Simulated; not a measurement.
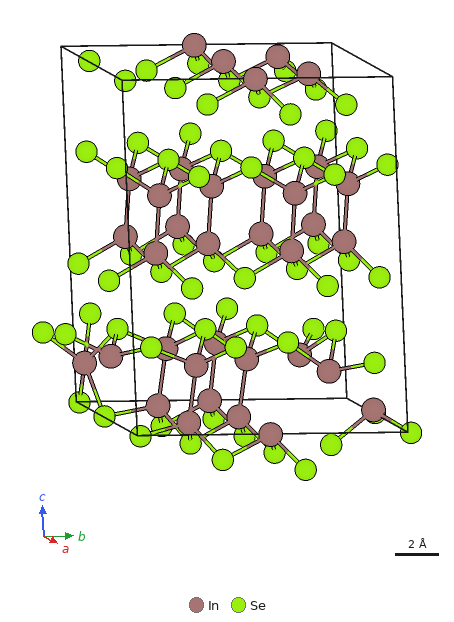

Fig. 1: The input geometry (ball-and-stick view of the cell of the calculation, seen slightly off an axis; bonded neighbours outside the cell are drawn too). An atom can appear more than once, as a periodic image.

Run report: In₃₁Se₃₂, single-point calculation (part 1 of 2)

- system: In₃₁Se₃₂ (defect cell, 63 atoms in the cell)
- method: DFT PBE, scalar-relativistic, plane waves, PAW, spin-polarised

The structure derives from an entry of the Crystallography Open Database.

Output
```
Warning: the band count 481 (scf.n_extra_bands) hosts the net moment |M| = 0.1000 μB (N_el = 915) but caps the reachable moment at 2·n_bands − N_el = 47.0000 μB, below the 550 bands that the automatic rule leaves for it — a moment growing past the seed, or the majority channel's smearing tail, pins there with fewer empty majority states than that count leaves; raise or omit scf.n_extra_bands unless the cap is intended
Warning: checkpoint.read: spin seed differs: saved f52c644460b4…, current d7747128a172…; the loaded state replaces the seed-built initial guess (but the starting_ns of a DFT+U solve that opens without the state's occupation matrices), so the run may converge into the producing seed's basin, or, where the symmetry group that follows from this deck's starting moments and starting_ns does not hold the saved magnetisation, lose that magnetisation at its first build. Where atoms have moved since the state was saved, this difference can also decide whether moments are moved with them. A self-consistent run of this deck without the state starts from its starting moments and, under a DFT+U term, its starting_ns
scf.n_extra_bands = 23 over 458 filled bands (N_el = 915.0): the run solves 481 bands
Engine: dft, aarch64-unknown-linux-gnu
Pseudopotentials: kind: paw
Pseudopotential: In, paw, valence charge 13, recommended cutoff 420 eV (normal), In.paw
Pseudopotential: Se, paw, valence charge 16, recommended cutoff 420 eV (normal), Se.paw
Functional definition: PBE
  parameter kappa = 0.804
  parameter beta = 0.06672455060314922
  exchange = pbe_x(kappa = kappa, mu = beta*pi^2/3)
  correlation = pbe_c(beta = beta)
Crystal: 63 atoms, lattice volume = 1871.169 Å³
Basis set: ecut = 420 eV, 36627 PW (Γ), exchange–correlation on 108×192×240 points (8 copies of the dense FFT grid, shifted against one another)
Bands: 481, of which v1, the nominal top of the filled ones, is band 458 counted from 1 (457 counted from 0)
Symmetry: 1 space group operations
Space group: P1 (ITA 1), of the structure as read, at distance tolerance 1.2e-4 Å
Magnetic group: BNS 1.1 (UNI 1), of the structure as read, at distance tolerance 1.2e-4 Å
k-points: 2
Non-local potential: In, projectors of the file, l = 0: 2, l = 1: 2, l = 2: 2, l = 3: 2
Non-local potential: Se, projectors of the file, l = 0: 2, l = 1: 2, l = 2: 3, l = 3: 1
PAW form: soft (Blöchl's): semilocal exchange-correlation on the pseudo side does not see the compensation charge
PAW one-centre angular grid: In, 590 points (default); XC on 64 Gauss nodes
PAW one-centre angular grid: Se, 590 points (default); XC on 64 Gauss nodes
Initial density: read from a saved state, or passed on in memory by an earlier SCF of this step, an earlier step, the calling program or the single point that the run made first
Stability of the state it starts from, as read at its close in the collinear treatment: not read negative (Ritz values of 1 − χ₀K, real part plus size of imaginary part, from 0.093 to 0.17, by its mixing steps under no symmetry); its run was given moments
Starting moments: Σ|m| = 0.1 μB on 8 of 63 sites; this step starts from the density that it was given
Initial wavefunctions: pseudopotential atomic-orbital guess
Functional: x = pbe(κ = 0.804, μ = 0.2195149727645171), c = pbe(β = 0.06672455060314922)
iter 1 solved again at ethr=5.14e-9 eV; its pass at ethr=3.10e-3 eV (dr2=4.70e-5 eV) is discarded
SCF iter   1: F=—  HF=-348573.590751 eV  |F-HF|=—  |Δ(HF+E_count)|=         —  Δρ=1.09e-7 (↑1.06e-7 ↓1.09e-7)  dr2=2.71e-9  dr2_m=2.89e-11  M=0.184 μB ∫|m|=0.205 μB  β_m=0.30  ethr=5.14e-9  ⟨swp⟩=4.0  Hψ=14952  notcnv=0
preconditioner: auto → Kerker (q_TF=auto, 2.422 Å⁻¹)  [metal: Δε(μ)=0.035 eV  Ē_g=11.898 eV  σ=0.050 eV  W_gap=0.37  n_scr=444 (ndim 8)  ℏωp=20.9 eV  f_vac=0.095  D(μ)=15.33/eV (n_scr^D=60)]
spin=Collinear: Kerker preconditioning applied to the charge; magnetization (m = ρ↑ − ρ↓) channel mixes plain (no charge-response kernel on spin).
SCF iter   2: F=-348573.590751 eV  HF=-348573.590751 eV  |F-HF|=2.91e-10  |Δ(HF+E_count)|=   1.08e-8  Δρ=8.96e-8 (↑8.96e-8 ↓8.78e-8)  dr2=1.81e-9  dr2_m=1.99e-11  M=0.185 μB ∫|m|=0.205 μB  ethr=1.00e-12  ⟨swp⟩=6.0  Hψ=7348  notcnv=0
SCF 1 converged in 2 iterations: F = -348573.590751 eV  dr2 = 1.81e-9
  greatest PAW one-centre occupation: 1.000 electrons in one spin orbital (limit 2), on the Se atom at site 32 (counted from 0), in its partial waves of l = 2
NSCF: frozen V_eff on 2 k-points
SCF converged after 2 iterations
Magnetization: 0.1845 μB (457.5923 up, 457.4077 down)
Absolute magnetization: 0.2024 μB (∫|ρ↑−ρ↓|, with the PAW one-centre terms)
Spin contamination: 0.0001 ħ² per cell (⟨S²⟩ above its minimum at these occupations)
Per-site moments (μB) at R_I (Å): [(0.009583121301460069, 1.0917571695743107), (0.0003635274334604373, 1.0935324735363448), (7.032909478272702e-5, 1.0933087668416044), (0.00035357817173177085, 1.093238306296787), (5.250021424474758e-5, 1.0935788091904144), (3.42683916894596e-5, 1.0930659715824773), (3.486007584250484e-5, 1.093967546899578), (-1.1546245967586285e-7, 1.0940562907276283), (3.536572606812486e-5, 1.0931307819845413), (9.124704680392042e-5, 1.062461570844032), (0.00014600695422930325, 1.092990627277914), (9.922734606887129e-5, 1.062078724005515), (0.00019906047953424774, 1.0926931758045286), (2.8124798221999363e-5, 1.0961865813119924), (6.259750990479754e-6, 1.0958824967526528), (0.0002604709269142452, 1.115649393895558), (0.009151766329185865, 1.0855368207244795), (0.00026200606925613415, 1.0880362408427913), (5.7646251348499736e-5, 1.0933131517347379), (0.0002930250798889121, 1.088049212795117), (1.243309030336248e-5, 1.0932722250926212), (3.6143296072964495e-5, 1.0975277783389423), (1.531313026029164e-5, 1.0926461575179243), (-5.022204573201438e-6, 1.0922360487039584), (2.9211706906674655e-5, 1.0925699159723654), (0.0001981637402091119, 1.0987964741480192), (0.00023225782883501617, 1.0922977634904705), (0.00015706769485772918, 1.099353565276321), (0.00021363322263752687, 1.0930955005423235), (1.9676263363264068e-5, 1.09483124914239), (6.582288407562211e-5, 1.0954944222673888), (0.0149844836938086, 1.0917571695743107), (0.015278447087909841, 1.0931823746640772), (0.0009104225233069291, 1.0939045577532294), (0.00021061275498493852, 1.0956434112038234), (0.001618120008099739, 1.0955412202150951), (0.0002027352459768656, 1.0931307819845413), (0.000362669221174248, 1.0930659715824773), (0.00030470787563952533, 1.092990627277914), (0.00028943882601831065, 1.0934378462027468), (0.0004437212357299088, 1.093194188516847), (0.0014988419977680772, 1.062078724005515), (0.00020651008814680593, 1.0942099088070139), (0.005877146974000919, 1.092884132758845), (0.0014993368285247228, 1.0926931758045286), (0.00031174007304114244, 1.0933087668416044), (0.00026725384837676983, 1.0935788091904144), (0.0071715631734352026, 1.0861241697085489), (0.0069382631921055486, 1.0855368207244795), (0.0011145065258599438, 1.0916853731620497), (0.00015328907072539497, 1.0926461575179243), (0.0009787870950955593, 1.093030781717059), (0.00011296812364081591, 1.0927466102024936), (0.00026671840046485614, 1.0931944295439353), (0.0003117493917636771, 1.0932405271249122), (0.00023964174654862773, 1.0922360487039584), (0.0004607934620603997, 1.0925699159723654), (-0.00012101693148953733, 1.0987964741480192), (0.000558229553716021, 1.0922977634904705), (0.015800285464136813, 1.0920137820665448), (0.0010117619073519147, 1.0927428315906038), (0.0003150065311159806, 1.0933131517347379), (9.150778585569336e-5, 1.0932722250926212)]
Free energy (F): -348573.590751 eV
Harris-Foulkes:  -348573.590751 eV  (|F-HF|=2.91e-10)
Internal energy: -348573.571588 eV  (E = F + TS)
E sigma→0 (E₀):  -348573.581169 eV
Entropy (-TS):   -0.019163 eV (-0.304 meV/atom)
Fermi energy:    6.910090 eV
--- Per-component energies (eV) ---
  E_band       = -14722.719780
  E_kinetic    = 11316.379021
  E_local      = -126477.716162  (includes V_loc(G=0)·N_el)
  E_nonlocal   = -7678.346906
  E_hartree    = 58366.875105
  E_xc         = -10001.289375
  E_vxc        = -6208.781381  (∫ρ·V_xc dr)
  E_paw        = -189970.646016  (= ΣΔE_a)
  E_vpaw       = -2407.982952  (= ΣTr[D̂ρ^β])
  E_aug_tail   = -0.018433  (compensation charges beyond the density's cutoff)
  E_ewald      = -84128.808822
  E_smearing   = -0.019163  (= −TS)
  E_closure    = 0.000000  (closes the sum)
  Σ components = -348573.590751   (vs F -348573.590751, Δ=0.00e0)
--- Forces (eV/Å), atoms counted from 1 ---
  atom   1  In     0.00086772    -0.00943493     0.04146675
  atom   2  In    -0.00574458    -0.00007670     0.00048347
  atom   3  In     0.00531354    -0.00075174     0.00207730
  atom   4  In     0.00138052     0.00618774     0.00521432
  atom   5  In     0.00485398    -0.00461204     0.00408496
  atom   6  In     0.00625610     0.00973392    -0.00103290
  atom   7  In    -0.00248457    -0.00144907     0.00088237
  atom   8  In    -0.00702513    -0.01124442    -0.00026411
  atom   9  In    -0.00147041     0.00311034     0.00173727
  atom  10  In     0.01019581    -0.00348262     0.00372457
  atom  11  In    -0.00126991     0.00067169     0.00057628
  atom  12  In    -0.00409960    -0.00033502     0.00134975
  atom  13  In     0.00089551    -0.00054605     0.00124322
  atom  14  In    -0.00359692     0.00103196    -0.00246273
  atom  15  In    -0.00279337     0.00351030     0.00733513
  atom  16  In    -0.02926816    -0.01103555     0.00430925
  atom  17  In    -0.00741506     0.01182321    -0.04061225
  atom  18  In    -0.00632169    -0.00278272    -0.00734682
  atom  19  In    -0.00600645    -0.00139610    -0.00170824
  atom  20  In     0.00055138     0.00345986    -0.00285774
  atom  21  In    -0.00144471     0.00632200    -0.00168934
  atom  22  In    -0.00566401    -0.00416952     0.00320396
  atom  23  In     0.00060596     0.00270501    -0.00149791
  atom  24  In     0.00241928     0.00587045     0.00119079
  atom  25  In     0.00160487    -0.00300523    -0.00394823
  atom  26  In    -0.00207391    -0.00333139    -0.00918531
  atom  27  In     0.00011356     0.00035111    -0.00189088
  atom  28  In     0.00372001     0.00089560    -0.00963295
  atom  29  In    -0.00150096     0.00176401     0.00315774
  atom  30  In     0.00356918    -0.00291760     0.00354456
  atom  31  In     0.00386493    -0.00223292     0.00181097
  atom  32  Se     0.02723248     0.01171402     0.00392795
  atom  33  Se    -0.00055314    -0.00050559    -0.00178479
  atom  34  Se     0.00275227    -0.01334978     0.00256715
  atom  35  Se     0.00686016    -0.00029042     0.00262213
  atom  36  Se     0.00147370     0.00576551    -0.00195642
  atom  37  Se     0.00110077    -0.00476795     0.00021817
  atom  38  Se    -0.00804581     0.00046934    -0.00385763
  atom  39  Se     0.00163144    -0.00329213     0.00180310
  atom  40  Se     0.00795868     0.00675464     0.00257696
  atom  41  Se     0.00126354     0.00428173     0.00446159
  atom  42  Se    -0.00137396     0.01245914     0.00445293
  atom  43  Se    -0.00326972     0.00112262    -0.00127361
  atom  44  Se    -0.00368747    -0.00632062    -0.01422259
  atom  45  Se    -0.00432944     0.00365349     0.00321918
  atom  46  Se     0.00009567     0.00597593     0.00038452
  atom  47  Se    -0.00334410    -0.00584118     0.00115403
  atom  48  Se     0.01291717    -0.00411679     0.00293126
  atom  49  Se     0.00712579    -0.01511506    -0.00454664
  atom  50  Se    -0.00344945     0.00062589    -0.00437164
  atom  51  Se    -0.00475079     0.00116848     0.00247463
  atom  52  Se    -0.00270375     0.00537577    -0.00543482
  atom  53  Se     0.00021220     0.00201251     0.00118517
  atom  54  Se    -0.01721503     0.00212983    -0.00161372
  atom  55  Se     0.00032628     0.00006517     0.00402868
  atom  56  Se    -0.00581625     0.01381832    -0.00246898
  atom  57  Se     0.00158185    -0.00461163     0.00324776
  atom  58  Se     0.00518775     0.00136757     0.00111289
  atom  59  Se     0.00352184    -0.00388215    -0.00060796
  atom  60  Se     0.02080183    -0.01268309     0.00074015
  atom  61  Se     0.00211661    -0.00316973    -0.00142620
  atom  62  Se    -0.00246723    -0.00119211    -0.00324989
  atom  63  Se    -0.00118995     0.00574636     0.00044289
  max |Σ_I F_I| component: 3.14e-6 eV/Å
--- Band table (eV) ---
  k-point 0 ↑: bands = ["-40.5245", "-40.5238", "-40.5179", "-40.5174", "-40.5172", "-40.5168", "-40.5157", "-40.5155", "-40.5130", "-40.5129", ... 271 levels left out ..., "-7.2883", "-7.2853", "-7.2834", "-7.2752", "-7.2671", "-7.2640", "-7.2636", "-7.2626", "-7.2592", "-7.2556", "-7.2535", "-7.2526", "-7.2453", "-7.2439", "-7.2222", "-7.2098", "-7.2043", "-7.1968", "-7.1844", "-7.1654", "-7.1628", "-7.1548", "-7.1211", "-7.1183", "-7.1065", "-7.0969", "-7.0925", "-7.0716", "-7.0681",
      "-7.0656", "-7.0021", "-6.9998", "-6.9654", "-6.9309", "-6.4697", "-6.3401", "-6.1091", "-5.9439", "-5.9145", "-5.9025", "-5.8123", "-5.7893", "-5.6202", "-5.5859", "-5.4548", "-5.4334", "-5.2970", "-5.2918", "-5.2755", "-5.2714", "-5.2585", "-5.2265", "-5.2214", "-5.2077", "-5.1978", "-5.1880", "-5.1049", "-5.0787", "-5.0420", "-5.0324", "-5.0211", "-5.0095", "-4.9989", "-4.9390", "-4.7782", "-4.5136", "0.5974", "0.6041", "0.6056",
      "0.6737", "0.7555", "0.8144", "0.8212", "0.8357", "0.9053", "0.9398", "0.9474", "0.9890", "1.0484", "1.1111", "1.2818", "1.3276", "1.3361", "1.3431", "1.5790", "1.6072", "1.6137", "1.6573", "1.6625", "1.7865", "1.9668", "2.2255", "2.4961", "2.5227", "2.6658", "2.7914", "3.2669", "3.4998", "3.5256", "3.5367", "3.5435", "3.5640", "3.6109", "3.6285", "3.6372", "3.6661", "3.7131", "3.7531", "3.7915",
      "3.8541", "3.8855", "3.8928", "3.9296", "3.9628", "4.0008", "4.0401", "4.1120", "4.1280", "4.1853", "4.3138", "4.3319", "4.3847", "4.4410", "4.5375", "4.5419", "4.6087", "4.6208", "4.6250", "4.6399", "4.7075", "4.7305", "4.7556", "4.7948", "4.8095", "4.8775", "4.9006", "4.9525", "4.9667", "5.0086", "5.0532", "5.0814", "5.1049", "5.1283", "5.1430", "5.1856", "5.2019", "5.2133", "5.2284", "5.2488",
      "5.2614", "5.3058", "5.3779", "5.4140", "5.4369", "5.4922", "5.5278", "5.5797", "5.5873", "5.6088", "5.6388", "5.6483", "5.6945", "5.7178", "5.7385", "5.7614", "5.7843", "5.8552", "5.8762", "5.9311", "6.0433", "6.0777", "6.1887", "6.2325", "6.2894", "6.4131", "6.5398", "6.9353", "7.5647", "7.9737", "8.2585", "8.2766", "8.4444", "8.4694", "8.4788", "8.4990", "8.6973", "8.7270", "8.7686", "8.7965",
      "8.8627", "8.9365", "8.9518", "8.9675", "8.9741", "9.0094", "9.0204", "9.0817", "9.1100", "9.1431", "9.1681"]
```

A run of the calculation behind this (63 atoms in its input, 2 SCF iterations) took 4.8 min of wall time on 8 threads of Arm Neoverse V2, with a peak memory of 13 GiB. Command: `dft run input.yaml --threads 8 --pin off --max-ram 16384MiB --backend cpu --events-out ev --progress --plain --runs-dir out`. The machine was shared with other jobs. The program was a development build.
